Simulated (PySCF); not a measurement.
MgHOF: energy and gradient calculation

MgHOF, computed with B3LYP/6-31G*, RKS (PySCF 2.14.0).

The geometry comes from this level: PBE0-D4/def2-TZVP. Figures and captions count atoms from 1; the log counts them from 0 in places.

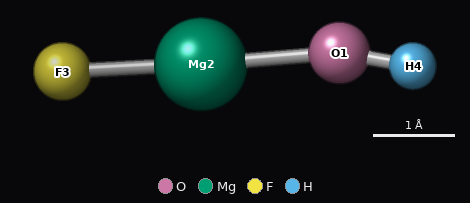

Figure 1. The input geometry (ball-and-stick view, seen at a tilt; atoms are numbered from 1 in the order of the input). Sticks mark near contacts. Bond lengths as drawn: F–Mg 1.75 Å, H–O 0.95 Å and Mg–O 1.75 Å.

**Results in brief**

```json
{"quantity": "outcome", "value": "converged"}
{"quantity": "total energy", "value": "−375.837848 hartree"}
{"quantity": "basis functions", "value": "48"}
{"quantity": "largest force", "value": "0.445 eV/Å"}
{"quantity": "HOMO", "value": "−7.47 eV"}
{"quantity": "LUMO", "value": "−1.47 eV"}
{"quantity": "dipole moment", "value": "2.03 D"}
{"quantity": "hardware", "value": "1 thread of Intel Xeon @ 2.70GHz, 189 GiB of memory available, shared host"}
{"quantity": "wall time", "value": "9 s"}
{"quantity": "peak memory", "value": "0.5 GiB"}
```

**Input file (run.py)**
```python
# [OH][Mg][F]
from pyscf import gto, dft

mol = gto.M(
    atom='''
O     -0.041196     1.983457    -0.411771
Mg    -0.054613    -1.279723     0.164784
F     -0.152501    -4.544980     0.689561
H      0.353190     3.727296    -0.480935
''',
    unit='bohr',
    spin=0,
    basis='6-31g*',
    max_memory=1860,
    verbose=4,
)

myscf = dft.RKS(mol, xc='b3lyp')
myscf.grids.level = 5
myscf.conv_tol = 1e-10
myscf.kernel()
if not myscf.converged:
    myscf = myscf.newton().run(myscf.mo_coeff, myscf.mo_occ)

etot = myscf.e_tot
print('E = %.10f Eh' % etot)
grad = myscf.nuc_grad_method().kernel()
myscf.analyze()
```

Run as:
```bash
OMP_NUM_THREADS=1 python run.py
```

**Output**
```
PySCF version 2.14.0

[INPUT] num. atoms = 4
[INPUT] num. electrons = 30
[INPUT] charge = 0
[INPUT] spin (= nelec alpha-beta = 2S) = 0
[INPUT] symmetry False subgroup None
[INPUT] Mole.unit = bohr
[INPUT] Symbol           X                Y                Z      unit          X                Y                Z       unit  Magmom
[INPUT]  1 O     -0.021799984381   1.049600243240  -0.217899829318 AA   -0.041196000000   1.983457000000  -0.411771000000 Bohr   0.0
[INPUT]  2 Mg    -0.028899955020  -0.677200247890   0.087199937524 AA   -0.054613000000  -1.279723000000   0.164784000000 Bohr   0.0
[INPUT]  3 F     -0.080700053843  -2.405099840087   0.364899966739 AA   -0.152501000000  -4.544980000000   0.689561000000 Bohr   0.0
[INPUT]  4 H      0.186900099125   1.972400101553  -0.254499841934 AA    0.353190000000   3.727296000000  -0.480935000000 Bohr   0.0

nuclear repulsion = 80.4015548797705
number of shells = 22
number of NR pGTOs = 109
number of NR cGTOs = 48
basis = 6-31g*
ecp = {}

******** <class 'pyscf.dft.rks.RKS'> ********
method = RKS
initial guess = minao
damping factor = 0
level_shift factor = 0
DIIS = <class 'pyscf.scf.diis.CDIIS'>
diis_start_cycle = 1
diis_space = 8
diis_damp = 0
SCF conv_tol = 1e-10
SCF conv_tol_grad = None
SCF max_cycles = 50
direct_scf = True
direct_scf_tol = 1e-13
XC library pyscf.dft.libxc version 7.0.0
    S. Lehtola, C. Steigemann, M. J.T. Oliveira, and M. A.L. Marques.,  SoftwareX 7, 1–5 (2018)
XC functionals = b3lyp
    P. J. Stephens, F. J. Devlin, C. F. Chabalowski, and M. J. Frisch.,  J. Phys. Chem. 98, 11623 (1994)
radial grids:
    Treutler-Ahlrichs [JCP 102, 346 (1995); DOI:10.1063/1.469408] (M4) radial grids

becke partition: Becke, JCP 88, 2547 (1988); DOI:10.1063/1.454033
pruning grids: <function nwchem_prune>
grids dens level: 5
symmetrized grids: False
atomic radii adjust function: <function treutler_atomic_radii_adjust>
small_rho_cutoff = 0
Set gradient conv threshold to 1e-05
Initial guess from minao.
tot grids = 152040
init E= -375.764599025817
  HOMO = -0.450310899489855  LUMO = -0.120603802804996  gap/eV = 8.97179
cycle= 1 E= -375.583559496646  delta_E= 0.181  |g|= 1.16  |ddm|= 1.75
  HOMO = -0.069775748070365  LUMO = -0.019669423494364  gap/eV = 1.36346
cycle= 2 E= -374.492956156059  delta_E= 1.09  |g|= 2.54  |ddm|= 2.19
  HOMO = -0.315789966391434  LUMO = -0.0554991395099123  gap/eV = 7.08287
cycle= 3 E= -375.832485588787  delta_E= -1.34  |g|= 0.143  |ddm|= 1.62
  HOMO = -0.260200125904871  LUMO = -0.055510903203738  gap/eV = 5.56988
cycle= 4 E= -375.833851189772  delta_E= -0.00137  |g|= 0.151  |ddm|= 0.194
  HOMO = -0.274087323764346  LUMO = -0.0548527317055809  gap/eV = 5.96568
cycle= 5 E= -375.837794935297  delta_E= -0.00394  |g|= 0.0165  |ddm|= 0.087
  HOMO = -0.273689301217506  LUMO = -0.0538494275730552  gap/eV = 5.98215
cycle= 6 E= -375.837846206668  delta_E= -5.13e-05  |g|= 0.00313  |ddm|= 0.0125
  HOMO = -0.274503138037158  LUMO = -0.0539192851224954  gap/eV = 6.00239
cycle= 7 E= -375.83784804641  delta_E= -1.84e-06  |g|= 0.000269  |ddm|= 0.00177
  HOMO = -0.274546716796331  LUMO = -0.0539333788999055  gap/eV = 6.00319
cycle= 8 E= -375.837848060131  delta_E= -1.37e-08  |g|= 2.16e-05  |ddm|= 0.000169
  HOMO = -0.274549547194387  LUMO = -0.0539339743195435  gap/eV = 6.00326
cycle= 9 E= -375.837848060258  delta_E= -1.27e-10  |g|= 2.14e-06  |ddm|= 2.3e-05
  HOMO = -0.274549387632657  LUMO = -0.0539338888612697  gap/eV = 6.00325
cycle= 10 E= -375.837848060258  delta_E= 1.14e-13  |g|= 4.07e-07  |ddm|= 2.6e-06
  HOMO = -0.274549214259076  LUMO = -0.0539339202795248  gap/eV = 6.00325
```

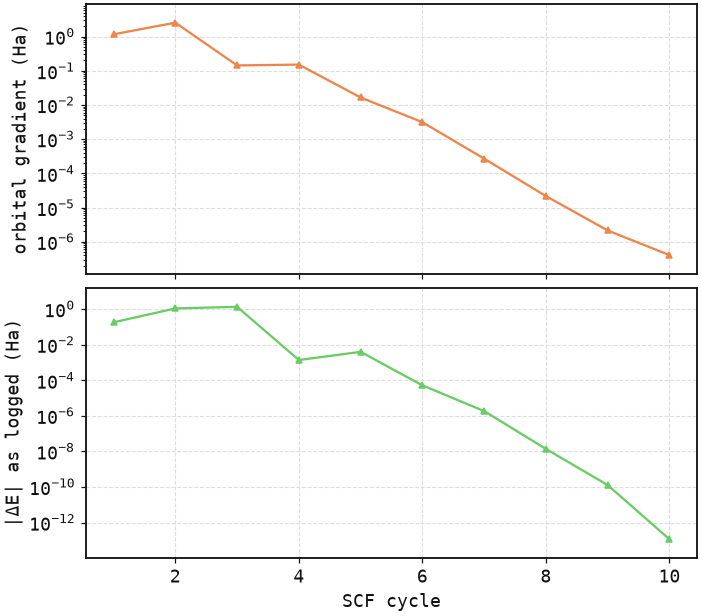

Figure 2. Convergence of the self-consistent field: orbital gradient and size of the energy change against the SCF cycle. The residual comes down, with one marked jump up, by a factor of about 2, at step 2.

```
Extra cycle  E= -375.837848060257  delta_E= 4.55e-13  |g|= 5.85e-07  |ddm|= 9.38e-07
converged SCF energy = -375.837848060257
E = -375.8378480603 Eh

******** <class 'pyscf.grad.rks.Gradients'> for <class 'pyscf.dft.rks.RKS'> ********
unit = Eh/Bohr
grid_response = False
--------------- RKS gradients ---------------
         x                y                z
0 O     0.0032399646     0.0067340361     0.0007877417
1 Mg    -0.0004200575     0.0063219823    -0.0013920410
2 F    -0.0001046572    -0.0048508249     0.0008163185
3 H    -0.0027271025    -0.0082053958    -0.0002122894
----------------------------------------------
**** SCF Summaries ****
Total Energy =                        -375.837848060257102
Nuclear Repulsion Energy =              80.401554879770487
One-electron Energy =                 -685.253917458848264
Two-electron Energy =                  229.014514518820647
Two-electron Coulomb Energy =          265.153844798514001
DFT Exchange-Correlation Energy =      -36.139330279693340
HOMO-LUMO gap [eV] =                     6.003247926393336
**** MO energy ****
MO #1   energy= -46.810581501281   occ= 2
MO #2   energy= -24.5955042477824  occ= 2
MO #3   energy= -19.0872180333491  occ= 2
MO #4   energy= -3.10908315626515  occ= 2
MO #5   energy= -1.85557287214619  occ= 2
MO #6   energy= -1.85547928776674  occ= 2
MO #7   energy= -1.84961385182746  occ= 2
MO #8   energy= -1.05901734450743  occ= 2
MO #9   energy= -0.92002064588479  occ= 2
MO #10  energy= -0.457767429237542 occ= 2
MO #11  energy= -0.357282652514697 occ= 2
MO #12  energy= -0.332531973654868 occ= 2
MO #13  energy= -0.332517727351403 occ= 2
MO #14  energy= -0.27567404061423  occ= 2
MO #15  energy= -0.274549214259076 occ= 2
MO #16  energy= -0.0539339202795248 occ= 0
MO #17  energy= 0.0178992346978812 occ= 0
MO #18  energy= 0.018467744403927  occ= 0
MO #19  energy= 0.0588041568373447 occ= 0
MO #20  energy= 0.162120757282906  occ= 0
MO #21  energy= 0.162974524267133  occ= 0
MO #22  energy= 0.185002341415924  occ= 0
MO #23  energy= 0.188645670834523  occ= 0
MO #24  energy= 0.297713944827466  occ= 0
MO #25  energy= 0.297725408821556  occ= 0
MO #26  energy= 0.386519559618891  occ= 0
MO #27  energy= 0.405364928953701  occ= 0
MO #28  energy= 0.407804371892111  occ= 0
MO #29  energy= 0.68789992048932   occ= 0
MO #30  energy= 0.92199954810357   occ= 0
MO #31  energy= 1.02270084412315   occ= 0
MO #32  energy= 1.02639849916666   occ= 0
MO #33  energy= 1.25640181286297   occ= 0
MO #34  energy= 1.37260135450677   occ= 0
MO #35  energy= 1.37425947301824   occ= 0
MO #36  energy= 1.38141520456821   occ= 0
MO #37  energy= 1.79116008375056   occ= 0
MO #38  energy= 1.83620354367913   occ= 0
MO #39  energy= 1.84845834770792   occ= 0
MO #40  energy= 1.86386488400644   occ= 0
MO #41  energy= 1.86786717376137   occ= 0
MO #42  energy= 1.9151694198663    occ= 0
MO #43  energy= 1.9215460768159    occ= 0
MO #44  energy= 1.92154922909673   occ= 0
MO #45  energy= 2.06039355377991   occ= 0
MO #46  energy= 2.06951731741679   occ= 0
MO #47  energy= 2.42787529886671   occ= 0
MO #48  energy= 2.56995620296794   occ= 0
 ** Mulliken pop on meta-lowdin orthogonal AOs  **
 ** Mulliken pop  **
pop of  0 O 1s            1.99995
pop of  0 O 2s            1.69658
pop of  0 O 3s            0.00631
pop of  0 O 2px           1.91547
pop of  0 O 2py           1.49547
pop of  0 O 2pz           1.93182
pop of  0 O 3px           0.00905
pop of  0 O 3py           0.00245
pop of  0 O 3pz           0.00929
pop of  0 O 3dxy          0.00071
pop of  0 O 3dyz          0.00008
pop of  0 O 3dz^2         0.00111
pop of  0 O 3dxz          0.00011
pop of  0 O 3dx2-y2       0.00258
pop of  1 Mg 1s           2.00000
pop of  1 Mg 2s           1.99986
pop of  1 Mg 3s           0.26561
pop of  1 Mg 4s           0.00975
pop of  1 Mg 2px          1.99983
pop of  1 Mg 2py          1.99988
pop of  1 Mg 2pz          1.99983
pop of  1 Mg 3px          0.07943
pop of  1 Mg 3py          0.01065
pop of  1 Mg 3pz          0.07824
pop of  1 Mg 4px          0.00055
pop of  1 Mg 4py          0.00969
pop of  1 Mg 4pz          0.00075
pop of  1 Mg 3dxy         0.01898
pop of  1 Mg 3dyz         0.01786
pop of  1 Mg 3dz^2        0.00160
pop of  1 Mg 3dxz         0.00052
pop of  1 Mg 3dx2-y2      0.00110
pop of  2 F 1s            1.99997
pop of  2 F 2s            1.95093
pop of  2 F 3s            0.00221
pop of  2 F 2px           1.95012
pop of  2 F 2py           1.89601
pop of  2 F 2pz           1.94879
pop of  2 F 3px           0.00232
pop of  2 F 3py           0.00232
pop of  2 F 3pz           0.00233
pop of  2 F 3dxy          0.00168
pop of  2 F 3dyz          0.00170
pop of  2 F 3dz^2         0.00055
pop of  2 F 3dxz          0.00004
pop of  2 F 3dx2-y2       0.00145
pop of  3 H 1s            0.65904
pop of  3 H 2s            0.01538
 ** Mulliken atomic charges  **
charge of    0O =     -1.07100
charge of    1Mg =      1.50585
charge of    2F =     -0.76043
charge of    3H =      0.32558
Dipole moment(X, Y, Z, Debye):  0.42219,  1.98341, -0.09490
```

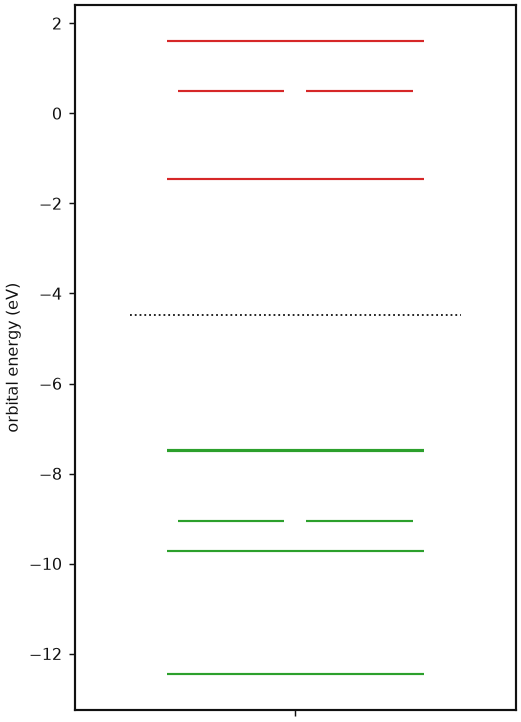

Figure 3. Orbital energies near the frontier; the dotted line parts filled from empty levels, and levels within 0.02 eV of each other stand side by side. Highest filled −7.47 eV, lowest empty −1.47 eV, 6.00 eV apart.
